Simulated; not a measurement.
# The substitutional impurity Si_Li in LiF (Fm-3m) at charge 0, part 2 of 2

One charge state (0) of a substitutional impurity in LiF (Fm-3m), run in a cell of 54 host atoms with 1 Li taken out and 1 Si put in.

Plane-wave PAW DFT, PBEsol; relaxation and single points of a defect supercell.

So far: The structure; Relaxing the atoms, PBEsol.

## 2. Relaxing the atoms, PBEsol (continued)

Level of this step: plane-wave PAW DFT, PBEsol; relaxation of all atoms of a defect supercell; PAW set soft_1.

Step by step:

| step | energy less that of the first step (eV) | largest force component (eV/Å) |
| --- | --- | --- |
| 1 | 0.0000 | 2.8576 |
| 2 | -1.6622 | 2.1042 |
| 3 | -2.6233 | 0.2398 |
| 4 | -2.6995 | 0.1393 |
| 5 | -2.6276 | 0.5026 |
| 6 | -2.7571 | 0.1482 |
| 7 | -2.8025 | 0.1799 |
| 8 | -2.8176 | 0.1468 |
| 9 | -2.7285 | 0.6710 |
| 10 | -2.8315 | 0.1380 |
| 11 | -2.8100 | 0.2419 |
| 12 | -2.8410 | 0.0773 |
| 13 | -2.8460 | 0.0278 |
| 14 | -2.8474 | 0.0948 |
| 15 | -2.8498 | 0.0299 |
| 16 | -2.8500 | 0.0101 |

Relaxation steps 5, 9, 11 were tried and not accepted.

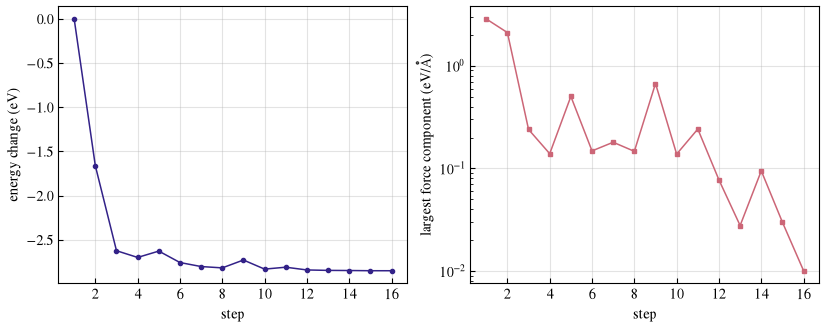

Energy and largest force along the relaxation.

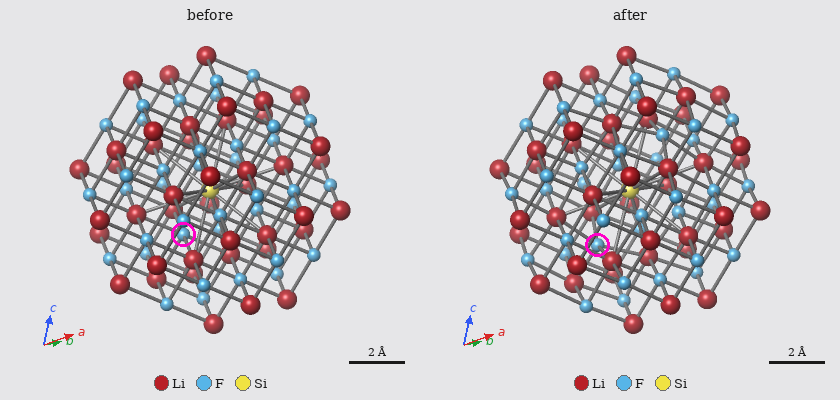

Before and after: the atoms that start within 5 Å of the centre. F32, which moves most, is ringed if it is among them.

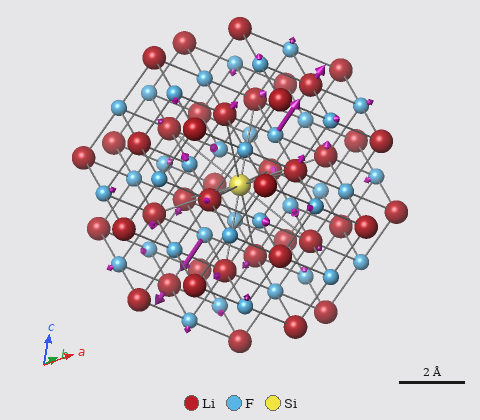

Displacements in the relaxation from the typed sites near the centre, exaggerated, the mean shift taken out; the longest in the cell stands for 0.49 Å.

The atoms that moved most (Å, from the sites as typed, ahead of the random displacement, the mean shift of all atoms taken out):

| atom | dx | dy | dz | length |
| --- | --- | --- | --- | --- |
| F32 | 0.038 | -0.483 | 0.041 | 0.486 |
| F46 | -0.038 | 0.483 | -0.037 | 0.486 |
| Li11 | 0.003 | 0.193 | 0.004 | 0.193 |
| Li19 | -0.003 | -0.193 | -0.003 | 0.193 |
| F28 | 0.002 | 0.061 | -0.109 | 0.125 |
| F34 | 0.109 | -0.059 | -0.003 | 0.125 |
| F50 | -0.002 | -0.059 | 0.110 | 0.125 |
| F44 | -0.110 | 0.059 | 0.000 | 0.124 |

The largest force component ends at 0.0101 eV/Å, within the tolerance of 0.02 eV/Å. The energy fell by 2.85 eV, counted from the randomly displaced start.

Neighbours of Si51 at the end:

| atom | distance (Å) |
| --- | --- |
| F28 | 2.108 |
| F34 | 2.113 |
| F44 | 2.114 |
| F50 | 2.119 |
| F32 | 2.487 |
| F46 | 2.487 |
| Li33 | 2.862 |
| Li49 | 2.865 |
| Li53 | 2.865 |
| Li15 | 2.867 |
| Li47 | 2.892 |
| Li21 | 2.893 |
| Li9 | 2.894 |
| Li45 | 2.894 |
| Li35 | 2.895 |
| Li37 | 2.896 |

## 3. Single point on the relaxed structure

The relaxed structure is kept and the sampling changed to a 2×2×2 shifted mesh. This run also reports how far each state near the gap is spread, and the spin density at the nuclei.

The sampling is now a 2×2×2 shifted mesh.

File q0_M1.point/input.yaml:

```yaml
crystal:
  checkpoint: "../q0_M1.relax.run"
  host: checkpoint
basis:
  ecutwfc: 420
  xc_grid: 2
hamiltonian:
  xc: pbesol
  pseudopotentials: { kind: paw, paw: { folder: soft_1 }, xc_functional: pbe }
kpoints:
  mp_grid: { grid: [2, 2, 2], shift: [0.5, 0.5, 0.5] }
magnetization:
  spin_polarized: true
  initial_magnetization: 1
  spin_locking: { lock_magnetization: hard }
scf:
  occupations: { method: fermi_dirac, width: 0.01 }
  max_iter: 100
output:
  forces: true
  eigenvalues: true
  charged_corrections:
    epsilon: 2.09
    static_epsilon: 9.46
    defect_position: [0.666667, 0.666667, 0.333333]
  eigenstates: { localisation: true }
  populations: true
  efg: {}
checkpoint:
  read: "../q0_M1.relax.run"
  write: "../q0_M1.point.run"
  compress: false
  write_wavefunctions: false
  write_every: 100000
```

On the command line:

```console
dft run input.yaml --threads 4 --pin off --max-ram 7536MiB --backend cpu --events-out ev --progress --plain --runs-dir out
```

Numbers of over 12 decimals in the logs are rounded to 6 here.

The program printed:

```text
[...]
crystal.checkpoint: the structure is that of <dir>, a `relax` run, at its step 16: its result, under pbesol at a charge of 0 e; 54 atoms read, 0 with a starting moment; crystal.structure_sha256 for this input is
[...]
Crystal: 54 atoms, lattice volume = 434.138 Å³
Basis set: ecut = 420 eV, 8441 PW (Γ), exchange–correlation on 120×120×120 points (8 copies of the dense FFT grid, shifted against one another)
Bands: 190, of which v1, the nominal top of the filled ones, is band 136 counted from 1 (135 counted from 0)
Symmetry: 1 space group operations
[...]
k-points: 4 of 8 (time reversal used)
[...]
Stability of the state it starts from, as read at its close in the collinear treatment: not read negative (Ritz values of 1 − χ₀K, real part plus size of imaginary part, from 0.98 to 1.1, by its mixing steps under no symmetry); [...]
Starting moments: Σ|m| = 1 μB on 54 of 54 sites; this step starts from the density that it was given
[...]
iter 1 solved again at ethr=8.36e-7 eV; its pass at ethr=3.10e-3 eV (dr2=2.27e-3 eV) is discarded
[...]
SCF iter   7: F=-27587.468909 eV  HF=-27587.468909 eV  |F-HF|=1.71e-10  |Δ(HF+E_count)|=   4.78e-9  Δρ=5.66e-7 (↑5.66e-7 ↓5.37e-7)  dr2=4.58e-9  dr2_m=1.87e-10  M=1.000 μB ∫|m|=1.046 μB  ethr=1.81e-11  ⟨swp⟩=3.0  Hψ=3296  notcnv=0
SCF 1 converged in 7 iterations: F = -27587.468909 eV  dr2 = 4.58e-9
[...]
SCF converged after 7 iterations
[...]
Magnetization: 1.0000 μB (136.0000 up, 135.0000 down)
Absolute magnetization: 1.0509 μB (∫|ρ↑−ρ↓|, with the PAW one-centre terms)
[...]
Per-site moments (μB) at R_I (Å): [(-0.000103333, 0.777125), (0.000601662, 0.800039), (5.841080478699716e-5, 0.824487), [... 51 left out ...]
Free energy (F): -27587.468909 eV
[...]
Internal energy: -27587.468909 eV  (E = F + TS)
E sigma→0 (E₀):  -27587.468909 eV
Fermi energy:    8.196238 (↑ 8.526212, ↓ 6.741168) eV
[...]
--- Forces (eV/Å), atoms counted from 1 ---
  atom   1  Li     0.00054796     0.00063445    -0.00418540
  atom   2  F     -0.00140397     0.00467439     0.00238803
  [... 12 atoms left out ...]
  atom  15  Li    -0.00380041     0.00115912     0.00354377
  [... 12 atoms left out ...]
  atom  28  F     -0.00074035    -0.03619770    -0.04275120
  [... 3 atoms left out ...]
  atom  32  F     -0.02250466    -0.02367854    -0.02242011
  atom  33  Li     0.00410269     0.00020517    -0.00256883
  atom  34  F      0.03948954     0.03641334     0.00094550
  [... 9 atoms left out ...]
  atom  44  F     -0.03935740    -0.03454671     0.00020367
  [... 1 atom left out ...]
  atom  46  F      0.02172037     0.02443583     0.02317384
  [... 3 atoms left out ...]
  atom  50  F      0.00002447     0.03471917     0.04235327
  atom  51  Si    -0.00049738     0.00044957     0.00128210
  [... 1 atom left out ...]
  atom  53  Li     0.00192933    -0.00034991    -0.00364214
  [... 1 atom left out ...]
  max |Σ_I F_I| component: 1.08e-7 eV/Å
--- PAW observables at the nuclei: V_zz in 10²¹ V/m², potentials from the cell's mean, atoms counted from 1 ---
  [... 28 lines on atoms farther from the defect left out ...]
  atom  15  Li V_zz =    +0.058232   η = 0.7586   by run symmetry: allowed
            electrostatic potential = -166.957907 V   contact ρ = 92.994979 e/Å³   contact ρ_s (e/Å³): all electrons +0.020604, valence +0.020565
  [... 24 lines on atoms farther from the defect left out ...]
  atom  28  F  V_zz =    +2.689522   η = 0.8239   by run symmetry: allowed
[...]
atom  32  F  V_zz =    -3.503142   η = 0.0133   by run symmetry: allowed
[...]
atom  33  Li V_zz =    +0.058230   η = 0.7624   by run symmetry: allowed
[...]
atom  34  F  V_zz =    +2.629148   η = 0.8297   by run symmetry: allowed
[...]
atom  44  F  V_zz =    +2.613801   η = 0.8325   by run symmetry: allowed
[...]
atom  46  F  V_zz =    -3.496284   η = 0.0131   by run symmetry: allowed
[...]
atom  50  F  V_zz =    +2.553663   η = 0.8422   by run symmetry: allowed
[...]
atom  51  Si V_zz =   -16.870431   η = 0.0017   by run symmetry: allowed
[...]
atom  53  Li V_zz =    +0.058346   η = 0.7703   by run symmetry: allowed
[...]
--- Band table (eV; the first three rows and the last of 8) ---
[...]
[... further k-points left out ...]
--- Löwdin populations: 54 sites ---
  site symbol       q [e]    m [muB]
     0     Li      2.2207    -0.0001
     1      F      7.7203     0.0006
  [... 12 atoms left out ...]
    14     Li      2.2313     0.0052
  [... 12 atoms left out ...]
    27      F      7.6077     0.0086
  [... 3 atoms left out ...]
    31      F      7.6921     0.0521
    32     Li      2.2314     0.0053
    33      F      7.6092     0.0083
  [... 9 atoms left out ...]
    43      F      7.6095     0.0083
  [... 1 atom left out ...]
    45      F      7.6921     0.0521
  [... 3 atoms left out ...]
    49      F      7.6108     0.0081
    50     Si      3.6243     0.7988
  [... 1 atom left out ...]
    52     Li      2.2313     0.0052
  [... 1 atom left out ...]
  spilling = 0.005965 (of n_electrons = 271.000000)
```

Wall time 50 s (4 threads of Intel Xeon Platinum 8375C at 2.90GHz (Ice Lake), shared host); peak memory 2 GiB.

In the SCF lines HF is the Harris–Foulkes energy and dr2 the Hartree energy of the density residual, in eV; the loop may stop once dr2 is under the threshold and the program's other checks hold. Hψ counts applications of the Hamiltonian.

Under PBEsol at a 2×2×2 shifted mesh the largest force component on this structure is 0.04 eV/Å.

From eigenstates.tsv, first k-point; energies on the run's zero. The participation number counts the atoms that a state is spread over, of 54; bands count from 0.

| spin | band | energy (eV) | occupation | participation | largest share on | share |
| --- | --- | --- | --- | --- | --- | --- |
| down | 129 | 1.194 | 1.00 | 17.6 | F46 | 0.12 |
| down | 130 | 1.375 | 1.00 | 9.8 | F46 | 0.20 |
| down | 131 | 1.388 | 1.00 | 14.2 | F46 | 0.16 |
| down | 132 | 1.398 | 1.00 | 11.1 | F32 | 0.18 |
| down | 133 | 1.419 | 1.00 | 10.0 | F32 | 0.20 |
| down | 134 | 4.734 | 1.00 | 4.5 | Si51 | 0.42 |
| down | 135 | 8.670 | 0.00 | 4.2 | Si51 | 0.46 |
| down | 136 | 9.660 | 0.00 | 6.2 | Si51 | 0.37 |
| down | 137 | 9.720 | 0.00 | 5.8 | Si51 | 0.38 |
| down | 138 | 10.964 | 0.00 | 47.7 | F6 | 0.04 |
| down | 139 | 11.885 | 0.00 | 45.5 | F26 | 0.03 |
| up | 130 | 1.327 | 1.00 | 11.7 | F46 | 0.17 |
| up | 131 | 1.355 | 1.00 | 12.7 | F32 | 0.16 |
| up | 132 | 1.365 | 1.00 | 15.0 | F46 | 0.15 |
| up | 133 | 1.389 | 1.00 | 11.4 | F32 | 0.18 |
| up | 134 | 4.251 | 1.00 | 4.9 | Si51 | 0.40 |
| up | 135 | 7.671 | 1.00 | 3.8 | Si51 | 0.49 |
| up | 136 | 9.335 | 0.00 | 5.8 | Si51 | 0.38 |
| up | 137 | 9.375 | 0.00 | 5.6 | Si51 | 0.39 |
| up | 138 | 10.948 | 0.00 | 48.0 | F6 | 0.04 |
| up | 139 | 11.861 | 0.00 | 43.7 | F26 | 0.03 |
| up | 140 | 12.008 | 0.00 | 46.9 | F26 | 0.04 |

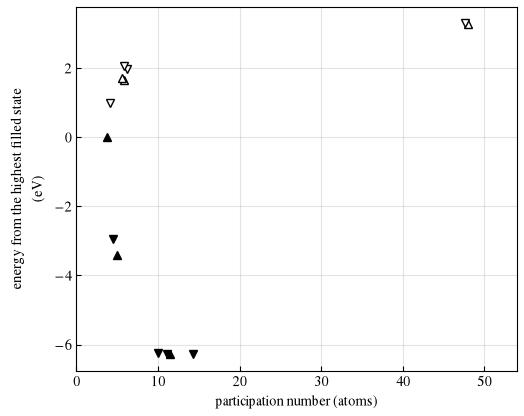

States next to the filling edge at the first k-point: energy against spread. Filled marks are occupied, open marks empty; triangles up and down are the spins.

Under PBEsol at the first k-point of a 2×2×2 shifted mesh, the highest filled state is spin up, spread over 4 of 54 atoms, and the lowest empty one, 1.00 eV above it, is spin down, spread over 4 of 54 atoms.

Valence electrons by atom (Löwdin), nearest atoms first, with the excess over far atoms of the same element, which can also hold differences between inequivalent host sites (the log counts sites from 0):

| atom | distance from the centre (Å) | electrons | excess |
| --- | --- | --- | --- |
| Si51 | 0.00 | 3.624 | - |
| F28 | 2.11 | 7.608 | -0.113 |
| F44 | 2.11 | 7.609 | -0.111 |
| F34 | 2.11 | 7.609 | -0.111 |
| F50 | 2.12 | 7.611 | -0.109 |
| F46 | 2.48 | 7.692 | -0.028 |
| F32 | 2.49 | 7.692 | -0.028 |
| Li15 | 2.86 | 2.231 | 0.011 |

The largest moments in the atoms' spheres: Si51 0.22, F46 0.06, F32 0.06, F28 0.01, F34 0.01, F44 0.01 μB.

Isotropic hyperfine couplings from the contact spin densities (Fermi contact term with core polarisation, no dipolar part), the largest:

| atom | isotope | distance from the centre (Å) | contact spin density (e/Å³) | A (MHz) |
| --- | --- | --- | --- | --- |
| F46 | 19F | 2.48 | 1.53 | 956.8 |
| F32 | 19F | 2.49 | 1.53 | 956.1 |
| Si51 | 29Si | 0.00 | -0.460 | 60.5 |
| F50 | 19F | 2.12 | -0.0655 | -40.9 |
| F44 | 19F | 2.11 | -0.0648 | -40.4 |
| F34 | 19F | 2.11 | -0.0643 | -40.1 |
| F28 | 19F | 2.11 | -0.0625 | -38.9 |
| F26 | 19F | 3.45 | 0.0451 | 28.1 |
| F52 | 19F | 3.45 | 0.0439 | 27.4 |
| F16 | 19F | 3.47 | 0.0243 | 15.2 |

From the caveats of place-levels on the PBEsol run of this state at a 2×2×2 shifted mesh, each cut to its opening words:

- charge 0 (1 μB): its alignment with the host at atomic sites is doubtful: the cell is too small to show whether the defect's potential has decayed: take a larger one

## 4. Outcome

```
charge                                                                 : 0
total moment                                                           : 1.00 μB, locked in the input
energy gained in the first finished relaxation of this state as set up : 2.85 eV, from the randomly displaced start
largest displacement from the ideal sites                              : 0.49 Å
neighbours of Si51                                                     : F 2.11, F 2.11, F 2.11, F 2.12, F 2.49, F 2.49 Å
move of Si51 off its site                                              : 0.01 Å
highest filled state at the first k-point                              : spin up, spread over 4 of 54 atoms
lowest empty state at the first k-point                                : 1.00 eV above it, spin down, spread over 4 of 54 atoms
largest contact hyperfine coupling                                     : 957 MHz (19F, F46)
```

In words: At charge 0 the cell relaxes by 2.85 eV from its start (a figure that depends in part on that start) in its first finished relaxation; after the last one (PBEsol) atoms stand up to 0.49 Å from the ideal sites; at the first k-point the highest filled state is spread over 4 of 54 atoms and the lowest empty one lies 1.00 eV above it. place-levels (PBEsol) holds charge 0 at 1 μB, and puts (+1/0) at 6.74 eV and (0/−1) at 7.17 eV above the valence top, with a gap of 9.06 eV. The energy fell by 2.850 eV from the randomly displaced start; against the sites as typed, F32 ends farthest off, by 0.49 Å, once the mean shift is taken out. Keep in mind: the images are only 8.5 Å apart; PBEsol makes the gap too small and tends to spread out bound carriers.

[Logs are printed without paths, hosts, clocks, repeated set-up lines and the standing remarks that a program may print on its own settings, such as how far it seeks lower states.]

[Hosts, paths, dates, database ids (printed as entryN), source tags and the programs' standing remarks are cut or masked in the printed files.]

[A defect's name tells the site on which it was built; relaxed atoms can leave that site.]

[For some hosts the program warned that the k-mesh of the response run may be too coarse for force constants and the static dielectric constant; such warnings are not shown here.]
